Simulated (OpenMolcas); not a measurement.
# Run report: Cr⁴⁺, multiconfigurational calculation

System: Cr⁴⁺, among 2 point charges of −2 e at 1.93 Å, linear (D∞h), whose field is part of the energies.
Method: state-averaged CASSCF, active space 2 electrons in the shell 3d, basis ANO-RCC-VDZP, DKH2 scalar Hamiltonian, spin-orbit coupling by RASSI with atomic mean-field integrals (OpenMolcas).

**Input**
```
&GATEWAY
Coord
1

Cr 0.0 0.0 0.0
Basis=ANO-RCC-VDZP
Group=XYZ
NoMove
AngMom=0.0 0.0 0.0
AMFI
XField
1 Angstrom 0
0.000000 0.000000 1.930000 -2.000000
&SEWARD
&RASSCF
FileOrb=start.orb
Symmetry=1
Spin=3
nActEl=2 0 0
Inactive=3 6
Ras2=5 0
CIRoot=10 10 1
SDav=10
CIMx=300
Iter=120 100
PrWF=0.3
OrbListing=Nothing
MaxOrb=0
>>> COPY $Project.JobIph JOB001
&RASSCF
FileOrb=start.orb
Symmetry=1
Spin=1
nActEl=2 0 0
Inactive=3 6
Ras2=5 0
CIRoot=15 15 1
SDav=15
CIMx=300
Iter=120 100
PrWF=0.3
OrbListing=Nothing
MaxOrb=0
>>> COPY $Project.JobIph JOB002
&RASSI
NrOfJobIphs=2 10 15
1 2 3 4 5 6 7 8 9 10
1 2 3 4 5 6 7 8 9 10 11 12 13 14 15
IphNames
JOB001
JOB002
EJob
SpinOrbit
DIPRint=1.0
SOCoupling=1000.0
Subsets=2
Property=9
'ANGMOM' 1 'ANGMOM' 2 'ANGMOM' 3 'MLTPL  1' 1 'MLTPL  1' 2 'MLTPL  1' 3
'AMFI' 1 'AMFI' 2 'AMFI' 3
SOProperty=3
'ANGMOM' 1 'ANGMOM' 2 'ANGMOM' 3
```

The file start.orb holds starting orbitals from an earlier step. A driver script formed the levels outside the program, from RASSI's spin-orbit matrix and the active-space energies, averaged over the components of each term or state.

Run as:
```bash
OMP_NUM_THREADS=1 MOLCAS_MEM=1689 MOLCAS_PROJECT=a pymolcas a.inp > a.log  # once for each step of the input, in one work folder
```

**Log (extracts)**
```
--- SEWARD ---
Basis set label: CR.ANO-RCC...5S4P2D1F.

      Electronic valence basis set:
      ------------------
      Associated Effective Charge  24.000000 au
      Associated Actual Charge     24.000000 au
      Nuclear Model: Point charge

      Shell  nPrim  nBasis  Cartesian Spherical Contaminant
         s      21       5        X
         p      15       4        X
         d      10       2                 X
         f       6       1                 X
                  Relativistic Douglas-Kroll-Hess integrals:
                    - DKH order of Hamiltonian: 2
                    - DKH order of Properties : 0
                  Atomic mean-field integrals
--- RASSCF ---
Wave function specifications:
      -----------------------------

      Number of closed shell electrons          18
      Number of electrons in active shells       2
      Max number of holes in RAS1 space          0
      Max nr of electrons in RAS3 space          0
      Number of inactive orbitals                9
      Number of active orbitals                  5
      Number of secondary orbitals              20
      Spin quantum number                      1.0
      State symmetry                             1
Orbital specifications:
      -----------------------

      Symmetry species                           1   2
                                                ag  au
      Frozen orbitals                            0   0
      Inactive orbitals                          3   6
      Active orbitals                            5   0
      RAS1 orbitals                              0   0
      RAS2 orbitals                              5   0
      RAS3 orbitals                              0   0
      Secondary orbitals                         7  13
      Deleted orbitals                           0   0
      Number of basis functions                 15  19
      Number of CSFs                            10
      Number of root(s) required                10
      Iter CI   SX   CI       RASSCF       Energy    max ROT     max BLB   max BLB  Level Ln srch  Step   QN
          iter iter root      energy       change     param      element    value   shift minimum  type update
 Nr of preliminary CI iterations:   1
      Total energies have been shifted. Add                -1000.00 au
        1   1    8    0   -49.90926414    0.00E+00   3.01E-01*   6  12 2 -6.35E-01*  0.00   0.00    SX    NO
        2   1    7    0   -50.35180807   -4.43E-01*  4.00E-02    5  11 2  1.81E-01*  0.00   0.00    SX    NO
        3   1    6    0   -50.36288184   -1.11E-02* -3.51E-02    6  12 2 -3.41E-02*  0.00   0.00    SX    NO
        4   1    6    0   -50.36410483   -1.22E-03*  2.76E-02    5  11 2  1.67E-02*  0.00   0.00    SX    NO
        5   1    6    0   -50.36434591   -2.41E-04*  1.31E-02    6  12 2 -7.65E-03*  0.00   0.64    QN   YES
        6   1    6    0   -50.36446468   -1.19E-04* -1.18E-03    6  12 2 -7.86E-04*  0.00   1.02    QN   YES
        7   1    5    0   -50.36446540   -7.15E-07*  5.36E-04    5  11 2  3.55E-04*  0.00   0.66    QN   YES
        8   1    4    0   -50.36446565   -2.57E-07*  4.49E-06    4  10 2  3.72E-06   0.00   1.00    QN   YES
        9   1    2    0   -50.36446565   -1.77E-11  -2.80E-07    6  12 2 -5.86E-07   0.00   1.00    QN   YES
      Convergence after  9 iterations
       10   1    2    0   -50.36446565   -1.14E-12  -2.80E-07    6  12 2 -8.96E-08   0.00   1.00    QN   YES
      Natural orbitals and occupation numbers for root  1
      sym 1:   0.500000   0.500000   0.000000   0.500000   0.500000
      Natural orbitals and occupation numbers for root  2
      sym 1:   0.500000   0.500000   0.000000   0.500000   0.500000
      Natural orbitals and occupation numbers for root  3
      sym 1:   0.359498   0.640502   0.000000   0.359498   0.640502
::    RASSCF root number  1 Total energy:  -1050.40542716
::    RASSCF root number  2 Total energy:  -1050.40542716
::    RASSCF root number  3 Total energy:  -1050.39845497
::    RASSCF root number  4 Total energy:  -1050.39046037
::    RASSCF root number  5 Total energy:  -1050.39046037
::    RASSCF root number  6 Total energy:  -1050.38601240
::    RASSCF root number  7 Total energy:  -1050.38601240
::    RASSCF root number  8 Total energy:  -1050.32638817
::    RASSCF root number  9 Total energy:  -1050.27800676
::    RASSCF root number 10 Total energy:  -1050.27800676
--- RASSCF ---
Wave function specifications:
      -----------------------------

      Number of closed shell electrons          18
      Number of electrons in active shells       2
      Max number of holes in RAS1 space          0
      Max nr of electrons in RAS3 space          0
      Number of inactive orbitals                9
      Number of active orbitals                  5
      Number of secondary orbitals              20
      Spin quantum number                      0.0
      State symmetry                             1
Orbital specifications:
      -----------------------

      Symmetry species                           1   2
                                                ag  au
      Frozen orbitals                            0   0
      Inactive orbitals                          3   6
      Active orbitals                            5   0
      RAS1 orbitals                              0   0
      RAS2 orbitals                              5   0
      RAS3 orbitals                              0   0
      Secondary orbitals                         7  13
      Deleted orbitals                           0   0
      Number of basis functions                 15  19
      Number of CSFs                            15
      Number of root(s) required                15
      Iter CI   SX   CI       RASSCF       Energy    max ROT     max BLB   max BLB  Level Ln srch  Step   QN
          iter iter root      energy       change     param      element    value   shift minimum  type update
 Nr of preliminary CI iterations:   1
      Total energies have been shifted. Add                -1000.00 au
        1   1    7    0   -50.27967540    0.00E+00   1.69E-02    7  14 1 -8.69E-03*  0.00   0.00    SX    NO
        2   1    6    0   -50.28021728   -5.42E-04*  5.66E-03    6  12 2 -8.97E-03*  0.00   0.00    SX    NO
        3   1    6    0   -50.28027920   -6.19E-05*  3.54E-03    6  12 2  3.64E-03*  0.00   0.00    SX    NO
        4   1    6    0   -50.28029215   -1.29E-05*  2.10E-03    6  12 2 -1.67E-03*  0.00   0.00    SX    NO
        5   1    6    0   -50.28029515   -3.01E-06*  7.97E-04    6  12 2  7.77E-04*  0.00   0.67    QN   YES
        6   1    4    0   -50.28029613   -9.79E-07*  4.36E-05    5  10 2  1.79E-05   0.00   1.00    QN   YES
        7   1    4    0   -50.28029613   -8.24E-10   1.27E-05    5  10 2 -8.08E-06   0.00   0.70    QN   YES
      Convergence after  7 iterations
        8   1    4    0   -50.28029613   -1.93E-10   1.27E-05    6  12 2  1.60E-08   0.00   0.70    QN   YES
      Natural orbitals and occupation numbers for root  1
      sym 1:   0.777058   0.159551   0.126782   0.159551   0.777058
      Natural orbitals and occupation numbers for root  2
      sym 1:   1.000000   0.000000  -0.000000   0.000000   1.000000
      Natural orbitals and occupation numbers for root  3
      sym 1:   1.000000  -0.000000   0.000000   0.000000   1.000000
::    RASSCF root number  1 Total energy:  -1050.34022004
::    RASSCF root number  2 Total energy:  -1050.33026849
::    RASSCF root number  3 Total energy:  -1050.33026849
::    RASSCF root number  4 Total energy:  -1050.32924866
::    RASSCF root number  5 Total energy:  -1050.32924866
::    RASSCF root number  6 Total energy:  -1050.31101299
::    RASSCF root number  7 Total energy:  -1050.31101299
::    RASSCF root number  8 Total energy:  -1050.29344383
::    RASSCF root number  9 Total energy:  -1050.29344383
::    RASSCF root number 10 Total energy:  -1050.26178862
::    RASSCF root number 11 Total energy:  -1050.26178862
::    RASSCF root number 12 Total energy:  -1050.23894742
::    RASSCF root number 13 Total energy:  -1050.23894742
::    RASSCF root number 14 Total energy:  -1050.23250281
::    RASSCF root number 15 Total energy:  -1050.10229912
--- RASSI ---
SPIN-FREE ENERGIES:
  (Shifted by EMIN (a.u.) =      -1050.4054271550)

 SF State       Relative EMIN(au)   Rel lowest level(eV)    D:o, cm**(-1)      L_eff

     1             0.0000000000        0.0000000000              0.0000         3.0
     2             0.0000000000        0.0000000000              0.0000         3.0
     3             0.0069721801        0.1897226866           1530.2167         2.7
     4             0.0149667884        0.4072670613           3284.8304         2.9
     5             0.0149667884        0.4072670613           3284.8304         2.9
     6             0.0194147540        0.5283023700           4261.0460         3.0
     7             0.0194147540        0.5283023700           4261.0460         3.0
    11             0.0652071150        1.7743759925          14311.3075         2.1
    12             0.0751586650        2.0451714618          16495.4203         4.0
    13             0.0751586650        2.0451714618          16495.4203         4.0
    14             0.0761784912        2.0729223473          16719.2463         2.2
    15             0.0761784912        2.0729223473          16719.2463         2.2
     8             0.0790389816        2.1507602564          17347.0513         1.6
    16             0.0944141655        2.5691403252          20721.5142         2.1
    17             0.0944141655        2.5691403252          20721.5142         2.1
    18             0.1119833235        3.0472214688          24577.4986         4.0
    19             0.1119833235        3.0472214688          24577.4986         4.0
    10             0.1274203914        3.4672854846          27965.5434         1.2
     9             0.1274203914        3.4672854846          27965.5434         1.2
    20             0.1436385305        3.9086035327          31525.0135         3.9
    21             0.1436385305        3.9086035327          31525.0135         3.9
    22             0.1664797347        4.5301443624          36538.0784         3.9
    23             0.1664797347        4.5301443624          36538.0784         3.9
    24             0.1729243423        4.7055110706          37952.5063         3.9
    25             0.3031280305        8.2485339205          66528.9128         0.3
     Dipole printing threshold changed to   1.00000000E+00
Eigenvalues of complex Hamiltonian:
   -----------------------------------
  (Shifted by EMIN (a.u.) =      -1050.4054271550)

 SO State       Relative EMIN(au)   Rel lowest level(eV)    D:o, cm**(-1)     J-value

     1            -0.0024174486        0.0000000000              0.0000         1.5
     2            -0.0024174486        0.0000000000              0.0000         1.5
     3            -0.0000913273        0.0632969850            510.5246         1.7
     4            -0.0000913273        0.0632969850            510.5246         1.7
     5             0.0022568322        0.1271936599           1025.8861         1.6
     6             0.0022568322        0.1271936599           1025.8861         1.6
     7             0.0061037207        0.2318728298           1870.1805         2.4
     8             0.0066023580        0.2454414417           1979.6187         2.6
     9             0.0066023580        0.2454414417           1979.6187         2.6
    10             0.0142261883        0.4528964315           3652.8561         2.9
    11             0.0144167743        0.4580825433           3694.6849         2.7
    12             0.0144167743        0.4580825433           3694.6849         2.7
    13             0.0149365602        0.4722266359           3808.7647         3.4
    14             0.0150642498        0.4757012492           3836.7893         2.4
    15             0.0150642498        0.4757012492           3836.7893         2.4
    16             0.0187026272        0.5747065411           4635.3209         3.2
    17             0.0187026272        0.5747065411           4635.3209         3.2
    18             0.0201074281        0.6129331204           4943.6390         3.2
    19             0.0201074281        0.6129331204           4943.6390         3.2
    20             0.0209918360        0.6369990868           5137.7441         2.6
    21             0.0209918360        0.6369990868           5137.7441         2.6
    22             0.0652370529        1.8409727720          14848.4468         2.1
    23             0.0751902857        2.1118140338          17032.9289         1.6
    24             0.0751902857        2.1118140338          17032.9289         1.6
    25             0.0755280983        2.1210063839          17107.0702         1.9
    26             0.0755280983        2.1210063839          17107.0702         1.9
    27             0.0790795049        2.2176450811          17886.5138         2.0
    28             0.0797497938        2.2358845709          18033.6252         1.8
    29             0.0797497938        2.2358845709          18033.6252         1.8
    30             0.0943346235        2.6327580046          21234.6254         1.2
    31             0.0943346235        2.6327580046          21234.6254         1.2
    32             0.1120081572        3.1136793568          25113.5177         2.9
    33             0.1120081572        3.1136793568          25113.5177         2.9
    34             0.1266397678        3.5118257635          28324.7850         1.2
    35             0.1266504031        3.5121151657          28327.1192         1.2
    36             0.1274522860        3.5339355103          28503.1121         1.5
    37             0.1274522860        3.5339355103          28503.1121         1.5
    38             0.1282960543        3.5568956153          28688.2979         1.2
    39             0.1282960543        3.5568956153          28688.2979         1.2
    40             0.1436918582        3.9758367833          32067.2863         3.5
    41             0.1436918582        3.9758367833          32067.2863         3.5
Weights of the five most important spin-orbit-free states for each spin-orbit state.

 SO State  Total energy (au)           Spin-free states, spin, and weights
 -------------------------------------------------------------------------------------------------------
    1        -0.002417       1 1.0  0.4977    2 1.0  0.4977    6 1.0  0.0036   16 0.0  0.0004    7 1.0  0.0004
    2        -0.002417       2 1.0  0.4977    1 1.0  0.4977    7 1.0  0.0036   17 0.0  0.0004    6 1.0  0.0004
    3        -0.000091       2 1.0  0.8730    1 1.0  0.1228    7 1.0  0.0021    6 1.0  0.0021   18 0.0  0.0000
    4        -0.000091       1 1.0  0.8730    2 1.0  0.1228    6 1.0  0.0021    7 1.0  0.0021   19 0.0  0.0000
    5         0.002257       2 1.0  0.4998    1 1.0  0.4998   13 0.0  0.0002   12 0.0  0.0002   15 0.0  0.0000
    6         0.002257       2 1.0  0.4998    1 1.0  0.4998   12 0.0  0.0002   13 0.0  0.0002   15 0.0  0.0000
    7         0.006104       3 1.0  0.9118    5 1.0  0.0430    4 1.0  0.0430   11 0.0  0.0021    8 1.0  0.0000
    8         0.006602       3 1.0  0.9555    5 1.0  0.0224    4 1.0  0.0211    6 1.0  0.0005    7 1.0  0.0005
    9         0.006602       3 1.0  0.9555    4 1.0  0.0224    5 1.0  0.0211    7 1.0  0.0005    6 1.0  0.0005
   10         0.014226       5 1.0  0.5000    4 1.0  0.5000    9 1.0  0.0000   10 1.0  0.0000    6 1.0  0.0000
   11         0.014417       5 1.0  0.7649    7 1.0  0.0965    6 1.0  0.0965    3 1.0  0.0405   14 0.0  0.0014
   12         0.014417       4 1.0  0.7649    6 1.0  0.0965    7 1.0  0.0965    3 1.0  0.0405   15 0.0  0.0014
```

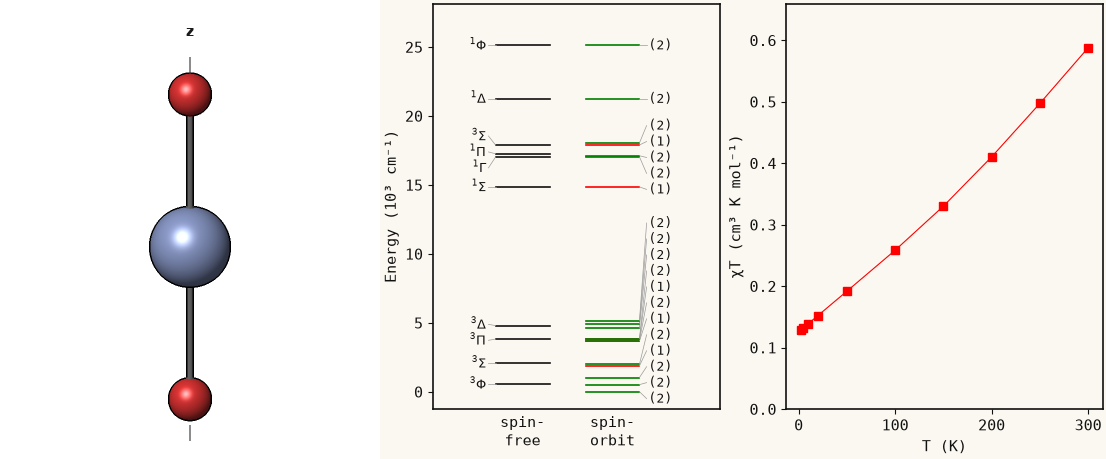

Fig. 1: Cr⁴⁺ (3d²) among 2 point charges of −2 e at 1.93 Å, arranged as: linear (D∞h), with its levels and susceptibility. Labels give the representation in O, Td, D4 or D3 as the site allows (double group for half-integer spin) where it could be assigned and, in brackets, the degeneracy; spin-free states, where drawn, share the zero of the spin-orbit levels. Powder susceptibility by Van Vleck's formula. The ground level is doubly degenerate, 100 % from states of spin multiplicity 3. Its principal g values are 0.00, 0.00 and 2.00, easy-axis. The next level lies at 511 cm⁻¹. The lowest spin-free state is ³Φ, from the free-ion F term; of the same spin there follow at 1,530 cm⁻¹ (³Σ), 3,280 cm⁻¹ (³Π) and 4,260 cm⁻¹ (³Δ) above it. χT is 0.128 cm³ K mol⁻¹ at 2 K and 0.588 at 300 K, an effective moment of 2.17 μB.

**Key numbers**

| quantity | value |
| --- | --- |
| outcome | converged |
| energy of the lowest spin-free term | −1050.40543 hartree |
| energy of the lowest spin-orbit level | −1050.40784 hartree |
| largest spread among components of a term | 0.0 cm⁻¹ |
| hardware | 1 thread of Arm Neoverse V1, 24 GiB of memory available, shared host |
| wall time | 5.3 s |

**Notes**

Without dynamic correlation the splittings between terms come out too large, often by 20 to 50 %. To bear in mind: point charges lack covalency, field too small at true ligand charges.
